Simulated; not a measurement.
Run report: Ti12SiH16N16, single-point calculation (part 1 of 2)

The run: single-point calculation of Ti12SiH16N16 (slab, 45 atoms in the cell). Method and program: DFT PBE+D3(BJ), scalar-relativistic, plane waves, PAW, no spin polarisation.

The structure derives from an entry of the Crystallography Open Database. It belongs to a series of runs on one base structure; here: the whole at its places in the relaxed adsorbed structure.

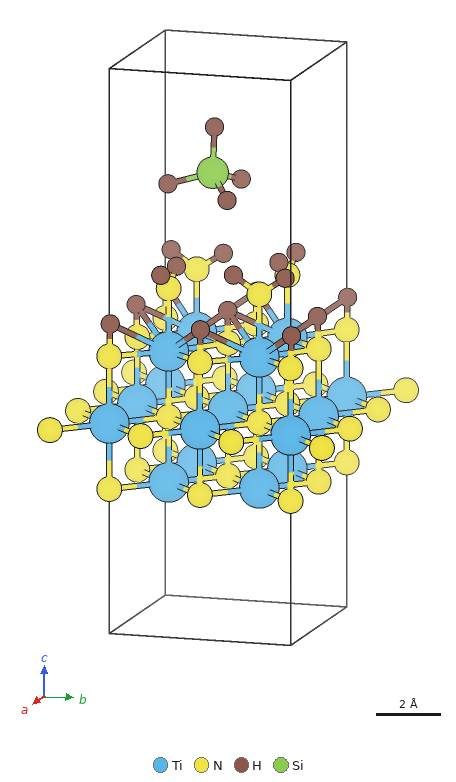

*The structure (ball-and-stick view of the cell of the calculation, with the vacuum cut short, seen slightly off an axis; bonded neighbours outside the cell are drawn too).*

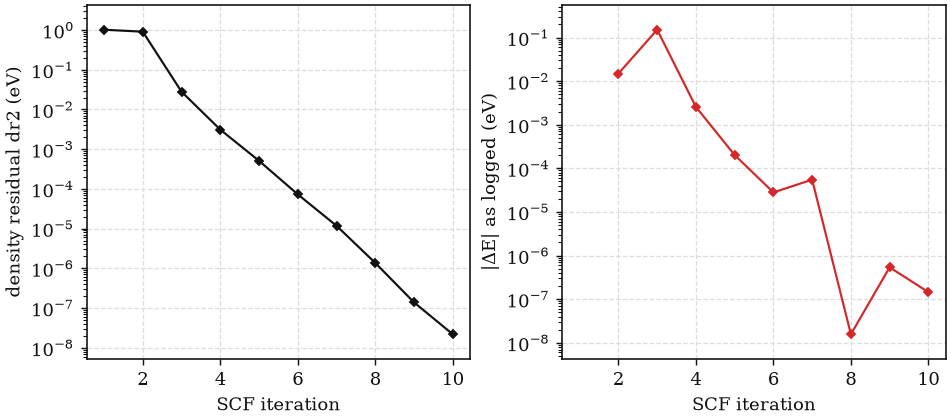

*Convergence of the self-consistent field: density residual dr2 and size of the energy change against the SCF iteration.*

The residual falls at every step.

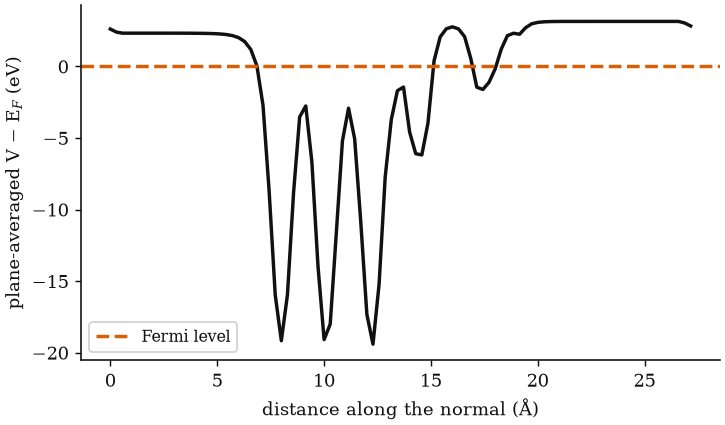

*Plane average of the electrostatic potential energy of an electron across the cell, from the Fermi level.*

The vacuum level lies 3.15 eV above the Fermi level on the upper side and 2.33 eV on the lower.

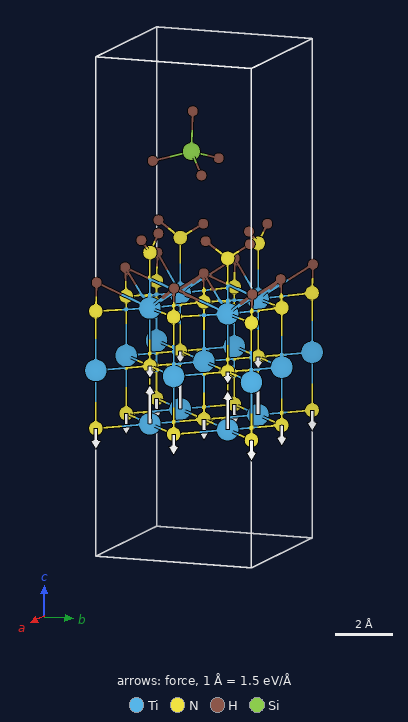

*Forces on the atoms as white arrows (ball-and-stick view of the cell of the calculation, with the vacuum cut short, seen slightly off an axis); the smallest are left out.*

The largest act on Ti1, Ti2, Ti3, Ti4 (2.17 eV/Å); N8 (1.19 eV/Å); N5, N6, N7 (1.18 eV/Å); N13, N14, N16 (0.70 eV/Å), among others. Atoms are counted from 1 in the order of the input and aren't labelled in the picture. The geometry is not a stationary point of this energy.

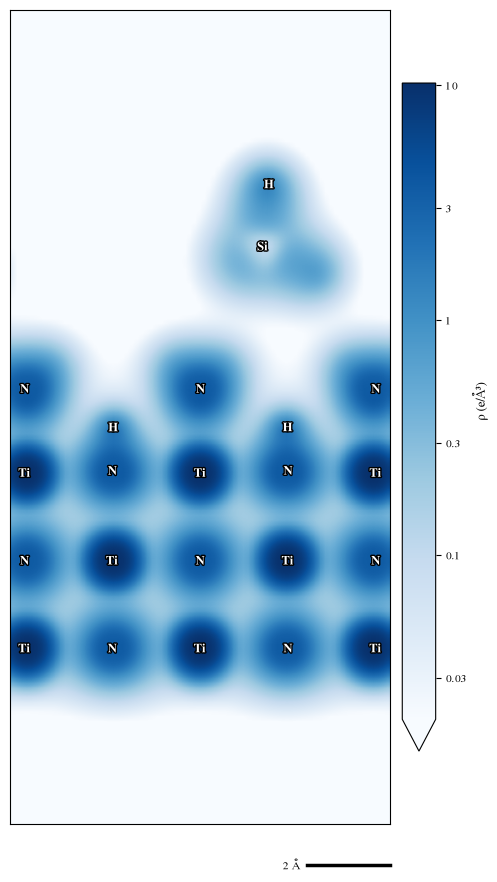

*Valence pseudo-density on the (11̄0) plane of the calculation cell, a cut from vacuum to vacuum.*

N–H (1.04 Å): ρ at the midpoint is about 2.7 e/Å³. Si–H (1.49 Å): the density is about 0.73 e/Å³ at the midpoint. Ti–N (2.02 Å): ρ is about 0.68 e/Å³ halfway. Ti–H (2.36 Å): the density is about 0.3 e/Å³ at the midpoint. Ti–N (2.10 Å): the density is about 0.54 e/Å³ at the midpoint. The density dies away to nearly zero in the vacuum. In a PAW calculation such maps are meaningful between the atoms, not at the nuclei.

The input and output of the run follow.

## Input file
```yaml
crystal:
  lattice:
    - [5.9476498272, 0.0, 0.0]
    - [0.0, 5.9476498272, 0.0]
    - [0.0, 0.0, 27.4448449228]
  atoms:
    - { symbol: Ti, position: [0.25, 0.25, 0.2914937221] }
    - { symbol: Ti, position: [0.25, 0.75, 0.2914937221] }
    - { symbol: Ti, position: [0.75, 0.25, 0.2914937221] }
    - { symbol: Ti, position: [0.75, 0.75, 0.2914937221] }
    - { symbol: "N", position: [0.5, 0.5, 0.2914937221] }
    - { symbol: "N", position: [0.5, 0.0, 0.2914937221] }
    - { symbol: "N", position: [0.0, 0.5, 0.2914937221] }
    - { symbol: "N", position: [0.0, 0.0, 0.2914937221] }
    - { symbol: Ti, position: [0.5, 0.5, 0.3681132756] }
    - { symbol: Ti, position: [0.5, 0.0, 0.3681132756] }
    - { symbol: Ti, position: [0.0, 0.5, 0.3681132756] }
    - { symbol: Ti, position: [0.0, 0.0, 0.3681132756] }
    - { symbol: "N", position: [0.75, 0.75, 0.3681132756] }
    - { symbol: "N", position: [0.75, 0.25, 0.3681132756] }
    - { symbol: "N", position: [0.25, 0.75, 0.3681132756] }
    - { symbol: "N", position: [0.25, 0.25, 0.3681132756] }
    - { symbol: Ti, position: [0.7504124428, 0.750142726, 0.4446652329] }
    - { symbol: Ti, position: [0.7502880914, 0.2502075099, 0.4446510969] }
    - { symbol: Ti, position: [0.2500231406, 0.7501633843, 0.4447201378] }
    - { symbol: Ti, position: [0.2505664231, 0.2499785787, 0.4446598626] }
    - { symbol: "N", position: [0.0005494737, -2.57821e-05, 0.4465262018] }
    - { symbol: "N", position: [0.000487457, 0.4999884618, 0.4466169303] }
    - { symbol: "N", position: [0.5003552375, 0.0005053614, 0.4466263304] }
    - { symbol: "N", position: [0.5004761, 0.5003766366, 0.4465991556] }
    - { symbol: "N", position: [0.7505706337, 0.750045839, 0.5181056313] }
    - { symbol: "N", position: [0.7497217326, 0.2498964726, 0.5180531071] }
    - { symbol: "N", position: [0.2496563279, 0.7503430949, 0.5182123286] }
    - { symbol: "N", position: [0.2514217826, 0.2506071973, 0.518105262] }
    - { symbol: H, position: [0.7498354383, 0.8924837779, 0.5389502492] }
    - { symbol: H, position: [0.6024352282, 0.2469887728, 0.5373500711] }
    - { symbol: H, position: [0.1046377755, 0.7526289438, 0.5382523099] }
    - { symbol: H, position: [0.2415208015, 0.3947550822, 0.5383195488] }
    - { symbol: H, position: [0.7445843808, 0.6057936312, 0.5383573754] }
    - { symbol: H, position: [0.889176926, 0.2495544083, 0.5397533642] }
    - { symbol: H, position: [0.3913943214, 0.7468332811, 0.5392611898] }
    - { symbol: H, position: [0.2446164904, 0.1075215647, 0.538706538] }
    - { symbol: H, position: [-0.002193241, 0.0045248443, 0.4844160094] }
    - { symbol: H, position: [-0.0021248512, 0.5018868364, 0.4844941961] }
    - { symbol: H, position: [0.499752272, -0.0068388625, 0.4845010056] }
    - { symbol: H, position: [0.4979077401, 0.4979672144, 0.4844954372] }
    - { symbol: H, position: [0.6405657583, 0.5384367244, 0.6200771005] }
    - { symbol: Si, position: [0.4566345978, 0.4022616385, 0.6423420162] }
    - { symbol: H, position: [0.2341541013, 0.4908312585, 0.6261283171] }
    - { symbol: H, position: [0.4802435771, 0.1624303591, 0.6270773992] }
    - { symbol: H, position: [0.4722650709, 0.417146969, 0.6965875777] }
basis:
  ecutwfc: 420
kpoints:
  mp_grid: { grid: [3, 3, 1] }
hamiltonian:
  xc: pbe
  dispersion: d3bj
scf:
  occupations: { method: gaussian, width: 0.1 }
output:
  forces: true
  eigenvalues: true
  write_density: true
  volumetric_format: npy
efield:
  axis: 3
  dipole_correction: true
  ramp_width: 0.04
```

Launch command:
```bash
dft run input.yaml --threads 8 --pin off --max-ram 20480MiB --backend cpu --events-out ev --progress --plain --runs-dir out
```

## Log
```
Engine: dft, x86_64-unknown-linux-gnu
Pseudopotentials: kind: paw
Pseudopotential: Ti, paw, valence charge 12, recommended cutoff 420 eV (normal), Ti.paw
Pseudopotential: N, paw, valence charge 5, recommended cutoff 420 eV (normal), N.paw
Pseudopotential: H, paw, valence charge 1, recommended cutoff 420 eV (normal), H.paw
Pseudopotential: Si, paw, valence charge 4, recommended cutoff 420 eV (normal), Si.paw
Functional definition: PBE
  parameter kappa = 0.804
  parameter beta = 0.06672455060314922
  exchange = pbe_x(kappa = kappa, mu = beta*pi^2/3)
  correlation = pbe_c(beta = beta)
Crystal: 45 atoms, lattice volume = 970.849 Å³
Basis set: ecut = 420 eV, 18867 PW (Γ), exchange–correlation on 80×80×384 points (8 copies of the dense FFT grid, shifted against one another)
Bands: 167, of which v1, the nominal top of the filled ones, is band 122 counted from 1 (121 counted from 0)
Symmetry: 1 space group operations
Space group: P1 (ITA 1), of the structure as read, at distance tolerance 9.9e-5 Å
k-points: 5 of 9 (time reversal used)
Non-local potential: Ti, projectors of the file, l = 0: 3, l = 1: 2, l = 2: 3, l = 3: 1
Non-local potential: N, projectors of the file, l = 0: 2, l = 1: 2, l = 2: 1
Non-local potential: H, projectors of the file, l = 0: 2, l = 1: 1
Non-local potential: Si, projectors of the file, l = 0: 2, l = 1: 2, l = 2: 2
PAW form: soft (Blöchl's): semilocal exchange-correlation on the pseudo side does not see the compensation charge
PAW one-centre angular grid: Ti, 590 points (default); XC on 64 Gauss nodes
PAW one-centre angular grid: N, 110 points (default); XC on 64 Gauss nodes
PAW one-centre angular grid: H, 110 points (default); XC on 64 Gauss nodes
PAW one-centre angular grid: Si, 110 points (default); XC on 64 Gauss nodes
Initial density: superposition of atomic densities (neutral atoms: chi_scale 0, normalization atom), corrected by the library's trained network
Initial wavefunctions: pseudopotential atomic-orbital guess
Functional: x = pbe(κ = 0.804, μ = 0.2195149727645171), c = pbe(β = 0.06672455060314922)
SCF iter   1: F=—  HF=-37076.025039 eV  |F-HF|=—  |Δ(HF+E_count)|=         —  Δρ=5.84e-3  dr2=1.02e0  ethr=1.77e-3  p=-0.286 e·Å  D=-5.32e-2 V/Å  ΔV_dip=1.46 eV  dr2_dipole=5.39e-2  V_vac-E_F(+/−)=4.20/2.74 eV  ⟨swp⟩=8.0  Hψ=4087  notcnv=0  defer=1
efield: sawtooth ramp at fractional position 0.9740 (placed from the atoms, in the widest stretch of the axis that holds none; the zero of the levels goes with the place), width 0.0400; the density the first Hamiltonian is built on has a dipole p = -0.286 e·Å; the dipole correction subtracts the counter field D = -5.32e-2 V/Å, which shifts the + side's vacuum level by +1.46 eV against the − side's; the planar-averaged density in the ramp window peaks in size at 1.0e-5 e/Å³
preconditioner: auto → LDOS  [metal: Δε(μ)=0.085 eV  Ē_g=9.212 eV  σ=0.100 eV  W_gap=0.39  n_scr=158 (ndim 8)  ℏωp=14.5 eV  f_vac=0.592  D(μ)=12.07/eV (n_scr^D=52)  β→1.0]
SCF iter   2: F=—  HF=-37076.010158 eV  |F-HF|=—  |Δ(HF+E_count)|=   1.49e-2  Δρ=7.26e-3  dr2=9.09e-1  ethr=4.20e-4  p=-0.018 e·Å  D=-3.39e-3 V/Å  ΔV_dip=0.09 eV  dr2_dipole=1.38e-2  V_vac-E_F(+/−)=2.61/2.51 eV  ⟨swp⟩=2.6  Hψ=1364  notcnv=0  defer=162
SCF iter   3: F=—  HF=-37075.858788 eV  |F-HF|=—  |Δ(HF+E_count)|=   1.51e-1  Δρ=1.44e-3  dr2=2.80e-2  ethr=3.72e-4  p=-0.134 e·Å  D=-2.50e-2 V/Å  ΔV_dip=0.69 eV  dr2_dipole=1.71e-8  V_vac-E_F(+/−)=3.18/2.49 eV  ⟨swp⟩=2.0  Hψ=1359  notcnv=0  defer=52
SCF iter   4: F=—  HF=-37075.856227 eV  |F-HF|=—  |Δ(HF+E_count)|=   2.56e-3  Δρ=3.62e-4  dr2=3.11e-3  ethr=1.15e-5  p=-0.144 e·Å  D=-2.68e-2 V/Å  ΔV_dip=0.74 eV  dr2_dipole=9.48e-6  V_vac-E_F(+/−)=3.16/2.42 eV  ⟨swp⟩=2.0  Hψ=1024  notcnv=0  defer=52
SCF iter   5: F=—  HF=-37075.856025 eV  |F-HF|=—  |Δ(HF+E_count)|=   2.02e-4  Δρ=1.09e-4  dr2=5.10e-4  ethr=1.28e-6  p=-0.149 e·Å  D=-2.77e-2 V/Å  ΔV_dip=0.76 eV  dr2_dipole=8.85e-6  V_vac-E_F(+/−)=3.14/2.38 eV  ⟨swp⟩=2.0  Hψ=1007  notcnv=0  defer=52
SCF iter   6: F=—  HF=-37075.855997 eV  |F-HF|=—  |Δ(HF+E_count)|=   2.81e-5  Δρ=4.71e-5  dr2=7.30e-5  ethr=2.09e-7  p=-0.156 e·Å  D=-2.90e-2 V/Å  ΔV_dip=0.80 eV  dr2_dipole=1.76e-5  V_vac-E_F(+/−)=3.14/2.35 eV  ⟨swp⟩=2.2  Hψ=1020  notcnv=0  defer=52
SCF iter   7: F=—  HF=-37075.856052 eV  |F-HF|=—  |Δ(HF+E_count)|=   5.50e-5  Δρ=2.27e-5  dr2=1.18e-5  ethr=2.99e-8  p=-0.159 e·Å  D=-2.97e-2 V/Å  ΔV_dip=0.81 eV  dr2_dipole=1.58e-6  V_vac-E_F(+/−)=3.15/2.33 eV  ⟨swp⟩=2.4  Hψ=1185  notcnv=0  defer=75
SCF iter   8: F=—  HF=-37075.856052 eV  |F-HF|=—  |Δ(HF+E_count)|=   1.57e-8  Δρ=8.52e-6  dr2=1.37e-6  ethr=4.82e-9  p=-0.160 e·Å  D=-2.99e-2 V/Å  ΔV_dip=0.82 eV  dr2_dipole=2.19e-7  V_vac-E_F(+/−)=3.15/2.33 eV  ⟨swp⟩=2.6  Hψ=1045  notcnv=0  defer=75
SCF iter   9: F=—  HF=-37075.856053 eV  |F-HF|=—  |Δ(HF+E_count)|=   5.38e-7  Δρ=3.59e-6  dr2=1.39e-7  ethr=5.63e-10  p=-0.160 e·Å  D=-2.99e-2 V/Å  ΔV_dip=0.82 eV  dr2_dipole=2.63e-9  V_vac-E_F(+/−)=3.15/2.33 eV  ⟨swp⟩=2.8  Hψ=1064  notcnv=0  defer=75
SCF iter  10: F=-37075.856053 eV  HF=-37075.856053 eV  |F-HF|=5.08e-8  |Δ(HF+E_count)|=   1.45e-7  Δρ=1.13e-6  dr2=2.19e-8  ethr=4.10e-11  p=-0.160 e·Å  D=-2.99e-2 V/Å  ΔV_dip=0.82 eV  dr2_dipole=1.74e-11  V_vac-E_F(+/−)=3.15/2.33 eV  ⟨swp⟩=19.6  Hψ=4503  notcnv=0
SCF 1 converged in 10 iterations: F = -37075.856053 eV  dr2 = 2.19e-8
  greatest PAW one-centre occupation: 0.999 electrons in one spin orbital (limit 2), on the Ti atom at site 19 (counted from 0), in its partial waves of l = 0
SCF converged after 10 iterations
Free energy (F): -37075.856053 eV
Harris-Foulkes:  -37075.856053 eV  (|F-HF|=5.08e-8)
Internal energy: -37075.794748 eV  (E = F + TS)
E sigma→0 (E₀):  -37075.825401 eV
Entropy (-TS):   -0.061305 eV (-1.362 meV/atom)
Fermi energy:    2.729307 eV
Dipole field:    D = -0.029910 V/Å  (p = -0.160473 e·Å, saw-weighted, corrected)
Work function:   Φ+ = 3.1459 eV   Φ− = 2.3251 eV
Levels:          The Fermi level and band energies are counted from a zero that moves with the ramp; work functions are not
--- Per-component energies (eV) ---
  E_band       = -4254.012564
  E_kinetic    = 5674.652309
  E_local      = -351792.518643  (includes V_loc(G=0)·N_el)
  E_nonlocal   = 856.327677
  E_hartree    = 173168.006810
  E_xc         = -2352.967584
  E_vxc        = -2949.276210  (∫ρ·V_xc dr)
  E_paw        = -15124.066465  (= ΣΔE_a)
  E_vpaw       = -2359.783323  (= ΣTr[D̂ρ^β])
  E_aug_tail   = -0.017612  (compensation charges beyond the density's cutoff)
  E_efield     = 0.002400  (sawtooth field / dipole correction)
  E_vefield    = -19.423447  (∫n·V_field dr)
  E_ewald      = 152504.637925
  E_disp       = -9.851565  (pairwise vdW)
  E_smearing   = -0.061305  (= −TS)
  E_closure    = -0.000000  (closes the sum)
  Σ components = -37075.856053   (vs F -37075.856053, Δ=0.00e0)
```

The PBE+D3(BJ) single point behind this (45 atoms in its input) took 15 s on 8 threads of Intel Xeon Platinum 8488C (Sapphire Rapids), with a peak memory of 3.6 GiB. The host was shared with other jobs. The program was a development build.
